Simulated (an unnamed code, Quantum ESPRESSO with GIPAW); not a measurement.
# 1H and 17O NMR of Zn(OH)2, calculated

Aim: the magnetic shielding tensor of every site in Zn(OH)2 and the field gradients at its nuclei.

Calculated with Quantum ESPRESSO with GIPAW 8.0dev (patched build); DFT, PBEsol, plane-wave PAW (pslibrary 1.0.0 recipes), scalar-relativistic, GIPAW; a patched development version of the program.

## (1) The structure

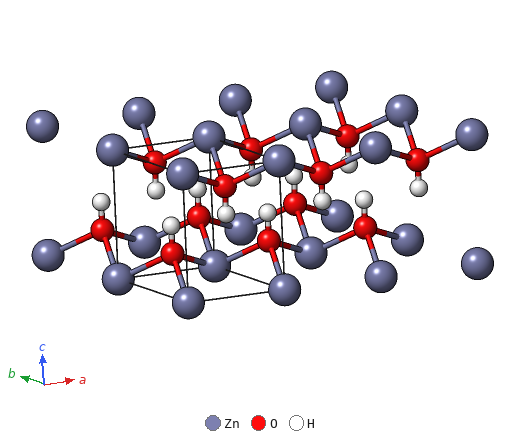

Start, viewed from a free direction; zinc blue, oxygen red, hydrogen white. 3×2×1 cells are drawn. Bonds to atoms that aren't drawn are left out. Some periodic images of atoms are drawn too.

The cell is a computed entry of the Materials Project; it need not be the form that is stable at ambient conditions.

This structure had its atoms relaxed beforehand (DFT, PBEsol, plane-wave PAW (pslibrary 1.0.0 recipes), Quantum ESPRESSO with GIPAW), starting from the database entry, since shieldings follow bond lengths closely.

## (2) Ground state

GIPAW is a response on top of the ground state, so the wavefunctions come first. Their errors pass straight into the induced current, hence the tight threshold. No empty states are asked for: the response is solved without them. The mesh has a spacing of 0.24 Å⁻¹ at most. The PAW files were made with ld1.x from the pslibrary 1.0.0 recipes, with GIPAW reconstruction switched on.

scf.in reads:

```
&control
  calculation = 'scf'
  prefix = 'x'
  outdir = './tmp/'
  pseudo_dir = './'
/
&system
  ibrav = 0
  nat = 5
  ntyp = 3
  ecutwfc = 55
  ecutrho = 330
  nbnd = 13
/
&electrons
  conv_thr = 1.0d-10
  mixing_beta = 0.7
  electron_maxstep = 100
/
ATOMIC_SPECIES
  Zn 65.380 Zn.pbesol-dn-kjpaw_psl.1.0.0-gipaw.UPF
  O 15.999 O.pbesol-n-kjpaw_psl.1.0.0-gipaw.UPF
  H 1.008 H.pbesol-kjpaw_psl.1.0.0-gipaw.UPF
CELL_PARAMETERS angstrom
  3.23932188 0.00000000 0.00000000
  -1.61966094 2.80533504 0.00000000
  0.00000000 0.00000000 4.51599900
ATOMIC_POSITIONS crystal
  Zn 0.00000000 -0.00000000 0.00000000
  O 0.33333333 0.66666667 0.22405863
  O 0.66666667 0.33333333 0.77594137
  H 0.33333333 0.66666667 0.44109578
  H 0.66666667 0.33333333 0.55890422
K_POINTS automatic
  10 10 6 0 0 0
```

Launch:

```bash
$ mpirun -np 4 pw.x -nk 4 -in scf.in > scf.out
```

The program printed:

```text
using ibrav=0 with symmetry is DISCOURAGED, use correct ibrav instead

     bravais-lattice index     =            0
     lattice parameter (alat)  =       6.1214  a.u.
     unit-cell volume          =     276.9423 (a.u.)^3
     number of atoms/cell      =            5
     number of atomic types    =            3
     number of electrons       =        26.00
     number of Kohn-Sham states=           13
     kinetic-energy cutoff     =      55.0000  Ry
     charge density cutoff     =     330.0000  Ry
     scf convergence threshold =      1.0E-10
     mixing beta               =       0.7000
     number of iterations used =            8  plain     mixing
     Exchange-correlation= SLA-PW-PSX-PSC
                           (   1   4  10   8   0   0   0)
[...]
Zn               12.00    65.38000     Zn( 1.00)
     O                 6.00    15.99900     O ( 1.00)
     H                 1.00     1.00800     H ( 1.00)

     12 Sym. Ops., with inversion, found
[...]
number of k points=    72
[...]
Dense  grid:    28051 G-vectors     FFT dimensions: (  36,  36,  50)

     Smooth grid:    15239 G-vectors     FFT dimensions: (  30,  30,  45)

     Check: negative core charge=   -0.000003

     Initial potential from superposition of free atoms

     starting charge      25.9965, renormalised to      26.0000
     Starting wfcs are   19 randomized atomic wfcs

     Self-consistent Calculation

     iteration #  1     ecut=    55.00 Ry     beta= 0.70
     Davidson diagonalization with overlap
     ethr =  1.00E-02,  avg # of iterations =  2.0

     total energy              =    -325.32076743 Ry
     estimated scf accuracy    <       0.67684494 Ry

     iteration #  2     ecut=    55.00 Ry     beta= 0.70
     Davidson diagonalization with overlap
     ethr =  2.60E-03,  avg # of iterations =  5.5

     total energy              =    -325.60146553 Ry
     estimated scf accuracy    <       0.52166169 Ry

     iteration #  3     ecut=    55.00 Ry     beta= 0.70
     Davidson diagonalization with overlap
     ethr =  2.01E-03,  avg # of iterations =  1.9

     total energy              =    -325.55094054 Ry
     estimated scf accuracy    <       0.11671402 Ry

[...]
total energy              =    -325.68809076 Ry
[...]
iteration # 30     ecut=    55.00 Ry     beta= 0.70
     Davidson diagonalization with overlap
     ethr =  5.47E-12,  avg # of iterations =  9.5

     total energy              =    -325.68809076 Ry
     estimated scf accuracy    <          1.4E-09 Ry

     iteration # 31     ecut=    55.00 Ry     beta= 0.70
     Davidson diagonalization with overlap
     ethr =  5.32E-12,  avg # of iterations =  4.0

     End of self-consistent calculation
     [one-electron energies left out]

!    total energy              =    -325.68809076 Ry
     total all-electron energy =     -3891.802643 Ry
     estimated scf accuracy    <          6.9E-11 Ry

     The total energy is the sum of the following terms:
     one-electron contribution =    -106.48503015 Ry
     hartree contribution      =      77.26797369 Ry
     xc contribution           =     -62.91476813 Ry
     ewald contribution        =    -122.16331153 Ry
     one-center paw contrib.   =    -111.39295465 Ry

     convergence has been achieved in  31 iterations
[...]
JOB DONE.
```

Hardware: 4 MPI ranks of Intel Xeon Platinum 8259CL at 2.50GHz (Skylake/Cascade Lake), shared host.

It converged in 31 cycles to an estimated accuracy of 7e-11 Ry, on 72 irreducible k-points.

## (3) GIPAW: job nmr

A uniform field breaks periodicity, so gipaw.x applies it as a wave of small q and takes the limit. It solves for the first-order states, builds the induced current and gets the field at each nucleus by Biot–Savart; the PAW spheres add what the smooth waves miss near the nuclei. pawproj makes the reconstruction use the PAW data sets' own projectors.

nmr.in reads:

```
&inputgipaw
  job = 'nmr'
  prefix = 'x'
  tmp_dir = './tmp/'
  restart_mode = 'from_scratch'
  verbosity = 'low'
  q_gipaw = 0.01
  spline_ps = .true.
  conv_threshold = 1.0d-14
  use_nmr_macroscopic_shape = .false.
  pawproj(1) = .true.
  pawproj(2) = .true.
  pawproj(3) = .true.
/
```

Launch:

```bash
$ mpirun -np 4 gipaw.x -in nmr.in > nmr.out
```

The program printed:

```text
[banner, memory and clock lines left out]
[a note of our patched build left out]

     Parallelizing q-star over 1 images

     IMPORTANT: XC functional enforced from input :
     Exchange-correlation= PBESOL
                           (   1   4  10   8   0   0   0)
     Any further DFT definition will be discarded
     Please, verify this is what you really want

     Check: negative core charge=   -0.000003
[...]
projs nearly linearly dependent: l=0  n1,n2= 1, 2  s=  0.99970544
[...]
WARNING: some symmetry operations do not permute x, y and z, so the susceptibility and the shape term are
     wrong: all shieldings move alike (in wurtzite BN nosym gave 13 and 6 ppm more at 3 and 6 points an axis).
     Run pw.x with nosym, and raise the mesh until the susceptibility stays

     alpha_pv=     38.2916 eV

     spline_ps is .false., expect some extrapolation errors

     q-space interpolation up to    66.00 Rydberg

     GIPAW job: nmr
     NMR macroscopic correction: no
[...]
Computing the magnetic susceptibility     isolve=0    ethr=  0.1000E-13
     Starting from scratch
     k-point #    1 of    72      pool #  1
[...]
End of magnetic susceptibility calculation

     f-sum rule (1st term):
           -18.7108          0.0000          0.0000
             0.0000        -18.7108          0.0000
             0.0000          0.0000        -18.7554

     f-sum rule (2nd term):
            -0.3636          0.0000          0.0000
             0.0000         -0.3636          0.0000
             0.0000          0.0000         -0.3186

     f-sum rule (should be   -19.0736):
           -19.0745          0.0000          0.0000
             0.0000        -19.0745          0.0000
             0.0000          0.0000        -19.0740

[... susceptibilities left out ...]
     Contributions to the NMR chemical shifts: -------------------------------

     Macroscopic shape contribution in ppm:                    0.00
             0.0000          0.0000          0.0000
             0.0000          0.0000          0.0000
             0.0000          0.0000          0.0000

     Core contribution in ppm:

     Atom  1  Zn  pos: (  0.000000  0.000000  0.000000)  core sigma:        2274.59
     Atom  2  O   pos: ( -0.000000  0.577350  0.312364)  core sigma:         270.50
     Atom  3  O   pos: (  0.500000  0.288675  1.081754)  core sigma:         270.50
     Atom  4  H   pos: ( -0.000000  0.577350  0.614940)  core sigma:           0.00
     Atom  5  H   pos: (  0.500000  0.288675  0.779179)  core sigma:           0.00

     Bare contribution in ppm:

     Atom  1  Zn  pos: (  0.000000  0.000000  0.000000)  bare sigma:          34.86
[...]
Atom  2  O   pos: ( -0.000000  0.577350  0.312364)  bare sigma:          54.15
[...]
Atom  3  O   pos: (  0.500000  0.288675  1.081754)  bare sigma:          54.15
[...]
Atom  4  H   pos: ( -0.000000  0.577350  0.614940)  bare sigma:          16.12
[...]
Atom  5  H   pos: (  0.500000  0.288675  0.779179)  bare sigma:          16.12
[...]
Diamagnetic contribution in ppm:

     Atom  1  Zn  pos: (  0.000000  0.000000  0.000000)  dia sigma:         215.16
[...]
Atom  2  O   pos: ( -0.000000  0.577350  0.312364)  dia sigma:          17.60
[...]
Atom  3  O   pos: (  0.500000  0.288675  1.081754)  dia sigma:          17.60
[...]
Atom  4  H   pos: ( -0.000000  0.577350  0.614940)  dia sigma:           1.01
[...]
Atom  5  H   pos: (  0.500000  0.288675  0.779179)  dia sigma:           1.01
[...]
Paramagnetic contribution in ppm:

     Atom  1  Zn  pos: (  0.000000  0.000000  0.000000)  para sigma:         846.96
[...]
Atom  2  O   pos: ( -0.000000  0.577350  0.312364)  para sigma:          78.06
[...]
Atom  3  O   pos: (  0.500000  0.288675  1.081754)  para sigma:          78.06
[...]
Atom  4  H   pos: ( -0.000000  0.577350  0.614940)  para sigma:           0.00
[...]
Atom  5  H   pos: (  0.500000  0.288675  0.779179)  para sigma:           0.00
[...]
Paramagnetic US occ-occ contribution in ppm:

     Atom  1  Zn  pos: (  0.000000  0.000000  0.000000)  para_oo sigma:          -3.07
[...]
Atom  2  O   pos: ( -0.000000  0.577350  0.312364)  para_oo sigma:          -0.78
[...]
Atom  3  O   pos: (  0.500000  0.288675  1.081754)  para_oo sigma:          -0.78
[...]
Atom  4  H   pos: ( -0.000000  0.577350  0.614940)  para_oo sigma:           0.00
[...]
Atom  5  H   pos: (  0.500000  0.288675  0.779179)  para_oo sigma:           0.00
[...]
Paramagnetic US L_R Q_R contribution in ppm:

     Atom  1  Zn  pos: (  0.000000  0.000000  0.000000)  para_lq sigma:       -1733.15
[...]
Atom  2  O   pos: ( -0.000000  0.577350  0.312364)  para_lq sigma:        -216.84
[...]
Atom  3  O   pos: (  0.500000  0.288675  1.081754)  para_lq sigma:        -216.84
[...]
Atom  4  H   pos: ( -0.000000  0.577350  0.614940)  para_lq sigma:           0.00
[...]
Atom  5  H   pos: (  0.500000  0.288675  0.779179)  para_lq sigma:           0.00
[...]
Total NMR chemical shifts in ppm: ---------------------------------------
     (adopting the Simpson convention for anisotropy and asymmetry)-----------

     Atom  1  Zn  pos: (  0.000000  0.000000  0.000000)  Total sigma:        1635.34
          1664.6823          0.0000         -0.0000
             0.0000       1664.6823         -0.0000
             0.0000         -0.0000       1576.6602

     Zn      1    anisotropy:    -88.02    eta:    0.0000
[...]
Atom  2  O   pos: ( -0.000000  0.577350  0.312364)  Total sigma:         202.69
           201.0483         -0.0000          0.0000
            -0.0000        201.0483         -0.0000
            -0.0000          0.0000        205.9735

     O       2    anisotropy:      4.93    eta:    0.0000
[...]
Atom  3  O   pos: (  0.500000  0.288675  1.081754)  Total sigma:         202.69
[... its tensor is left out ...]
     Atom  4  H   pos: ( -0.000000  0.577350  0.614940)  Total sigma:          17.13
            10.8691          0.0000         -0.0000
             0.0000         10.8691          0.0000
            -0.0000          0.0000         29.6502

     H       4    anisotropy:     18.78    eta:    0.0000
[...]
Atom  5  H   pos: (  0.500000  0.288675  0.779179)  Total sigma:          17.13
[... its tensor is left out ...]
```

Hardware: 4 MPI ranks.

The f-sum rule is met to 9.0e-4 of 19.1 (0.005 %). Converged shieldings require that this miss be small, but a small miss does not prove them. gipaw.x warns that with these symmetry operations the susceptibility and the shape term are unreliable; the other terms are not touched.

From the symmetric part of each tensor, with principal values σ11 ≤ σ22 ≤ σ33: σ_iso is their mean, the span is σ33 − σ11 and the skew 3(σ_iso − σ22)/span. (gipaw.x prints an anisotropy in another convention.)

```
site  atom no.  atoms in cell  σ_iso (ppm)  span (ppm)   skew
  Zn         1              1         1635          88  -1.00
   O         2              2        202.7         4.9   1.00
   H         4              2        17.13       18.78   1.00
```

The macroscopic shape term is switched off. For a spherical sample the valence susceptibility of this run would add about 8 ppm to every site, a rough estimate, since the susceptibility converges slowly and lacks part of the PAW terms, above all in hexagonal and trigonal cells. Differences within the crystal don't depend on it, but shieldings of different compounds can't be compared to better than a few ppm without it.

An axis of order three or more runs through Zn, O and H, so two principal values coincide and the skew is ±1. In this run the largest span is that of Zn (site symmetry -3m), with principal values 1577, 1665 and 1665 ppm. On H the most shielded direction lies along its short bond to O.

## (4) Quadrupolar couplings

2H, 17O and 67Zn have a quadrupole moment, which couples to the field gradient and broadens the lines. The gradient is a property of the ground-state density and needs no response; it is taken from a second code that counts the whole PAW charge. C_Q = eQV_zz/h, with Q = 0.00285783 barn for 2H, -0.02558 barn for 17O, 0.122 barn for 67Zn.

This step: DFT, PBEsol, plane-wave PAW, default files (PAW set soft_2), scalar-relativistic, field gradients (unnamed code), on the same atoms.

input.yaml reads:

```yaml
crystal:
  lattice:
    - [3.2393218761, 0.0, 0.0]
    - [-1.6196609381, 2.8053350358, 0.0]
    - [0.0, 0.0, 4.515999]
  atoms:
    - { symbol: Zn, position: [0.0, 0.0, 0.0] }
    - { symbol: O, position: [0.33333333, 0.66666667, 0.2240586328] }
    - { symbol: O, position: [0.66666667, 0.33333333, 0.7759413672] }
    - { symbol: H, position: [0.33333333, 0.66666667, 0.4410957831] }
    - { symbol: H, position: [0.66666667, 0.33333333, 0.5589042169] }
kpoints:
  mp_grid: { grid: [10, 10, 6] }
scf:
  occupations: { method: fixed }
hamiltonian:
  xc: pbesol
output:
  forces: false
  stress: false
  efg:
    quadrupole_moments_barn: { Zn: 0.122, O: -0.02558, H: 0.00285783 }
```

Launch:

```bash
$ dft run input.yaml --threads 4 --pin off --max-ram 8192MiB --backend cpu --events-out ev --progress --plain --runs-dir out
```

The program printed:

```text
[... set-up, SCF cycles and energies left out ...]
--- PAW observables at the nuclei: V_zz in 10²¹ V/m², potentials from the cell's mean, atoms counted from 1 ---
  atom   1  Zn V_zz =    +2.680449   η = 0.0000   by run symmetry: allowed   C_q = +7.9072 MHz
  atom   2  O  V_zz =   +10.628128   η = 0.0000   by run symmetry: allowed   C_q = -6.5737 MHz
  atom   3  O  V_zz =   +10.628128   η = 0.0000   by run symmetry: allowed   C_q = -6.5737 MHz
  atom   4  H  V_zz =    +3.946081   η = 0.0000   by run symmetry: allowed   C_q = +0.2727 MHz
  atom   5  H  V_zz =    +3.946081   η = 0.0000   by run symmetry: allowed   C_q = +0.2727 MHz
[the lines on potentials at the nuclei are left out]
```

Wall time 1.5 s (4 threads); peak memory 0.4 GiB.

The same from gipaw.x, job efg, which warns that it leaves out the neighbours' augmentation charge. V_zz in 10²¹ V/m²:

```
site  unnamed  gipaw.x  η_Q, first  η_Q, second
  Zn   2.680    1.409        0.00         0.00
   O  10.628    9.645        0.00         0.00
   H   3.946    6.202        0.00         0.00
```

Among gradients over 0.05 the ratio is farthest from one on H, by 57 %; the first column is used below.

Among nuclei of half-integer spin the second-order effect is largest for 67Zn on Zn (spin 5/2, C_Q 7.91 MHz): at 9.4 T it moves the centre of gravity of the MAS line by -596 ppm from δ_iso, and by a quarter of that at twice the field, by δ_Q = −(3/40)(C_Q/ν0)²(1 + η²/3)[I(I+1) − 3/4]/[I²(2I−1)²] × 10⁶ ppm with ν0 = 25.1 MHz.

## (5) Sites, surroundings and shifts

Spectra are read against a reference compound, and shifts rise as shieldings fall. A slope other than one corrects for the functional's tendency to overstate or understate differences of shielding. For ¹H and ⁷Li, with little paramagnetic shielding, slope and scatter come mostly from geometry, vibration and the shape term.

Reference lines, from the same functional and files: 1H: δ = (29.71 − σ) / 1.204, zero at TMS, fitted to 11 measured values, from Ca(BH4)2, Ca(OH)2, CsH2PO4, LiBH4, LiH, MgH2, NaH, NaOH and NH4H2PO4, with a scatter of 0.61 ppm r.m.s., with σ taken with the shape term of a sphere (8.3 ppm here). Kinds of site that fitted badly were split off after the misses were seen, so the scatter is that of the points kept.

Covalently bonded atoms count as neighbours within 1.18 times the sum of their radii. Otherwise a cation's neighbours lie within 1.2 times its shortest bond (1.3 for large cations, each anion's radius taken off where they differ), and an anion's are the cations that count it.

```
site  atom no.  atoms in cell            surroundings     bonds (Å)  δ_iso (ppm)  C_Q (MHz)   η_Q
  Zn         1              1                    ZnO6         2.126            -       7.91  0.00
   O         2              2  hydroxyl; 4 neighbours  0.98 to 2.13            -      -6.57  0.00
   H         4              2              bound to O         0.980         3.59      0.273  0.00
```

Simulated spectrum, 1H MAS at 60 kHz, 23.5 T (1000.6 MHz), lines broadened by 0.5 ppm; rigid lattice, with dipolar and J couplings left out: a single narrow line at 3.59 ppm.

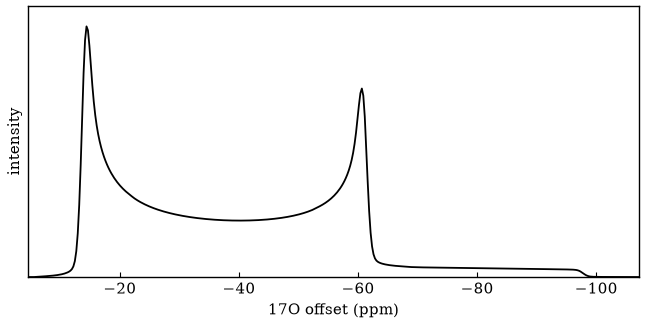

Simulated spectrum: 17O fast MAS, 14.1 T (81.4 MHz), central transition to second order, lines broadened by 1.5 ppm; the axis counts ppm from the isotropic position of O, as −Δσ; rigid lattice, with dipolar and J couplings and satellite transitions left out. Most prominent maxima (ppm: height): -14.4: 1.00, -60.6: 0.75.

## (6) Summary of results

- 1H shift: 3.59 ppm
- 2H size of C_Q: 0.273 MHz
- 17O shielding without shape term: 202.7 ppm
- 17O size of C_Q: 6.57 MHz
- 67Zn shielding without shape term: 1635 ppm
- 67Zn size of C_Q: 7.91 MHz

What this shows: 1H has one site (bound to O), with isotropic shift 3.59 ppm. No sound run at another cutoff or mesh is at hand, so convergence rests on the f-sum rule and on experience with these files. Hydrogen's values are less sure: spans of ¹H carry errors of some ppm on PAW files, the bulk susceptibility matters on its narrow scale, and it is treated as a fixed classical nucleus at 0 K. In PBE checks against another PAW code, field gradients made this way came out 2 to 6 % larger on O (three silicas and corundum) and 10 % smaller on Al (corundum alone). This build of gipaw.x prints that it is not audited and that its numbers are no references by themselves. It also reports spline_ps as false although the input sets it; why was not traced. The sphere term behind these shifts is unreliable in hexagonal and trigonal cells, by up to a few ppm.

[Banner, clock, file and message-heading lines were taken out of the pw.x and gipaw.x logs.]

[Logs are printed without paths, hosts, clocks, repeated set-up lines and the standing remarks that a program may print on its own settings, such as how far it seeks lower states.]

[Hosts, paths, dates, database ids (printed as entryN), source tags and the programs' standing remarks are cut or masked in the printed files.]

[Where no reference line passes its bar on scatter, no shift is given, so a measured shift of this compound may stand uncompared.]
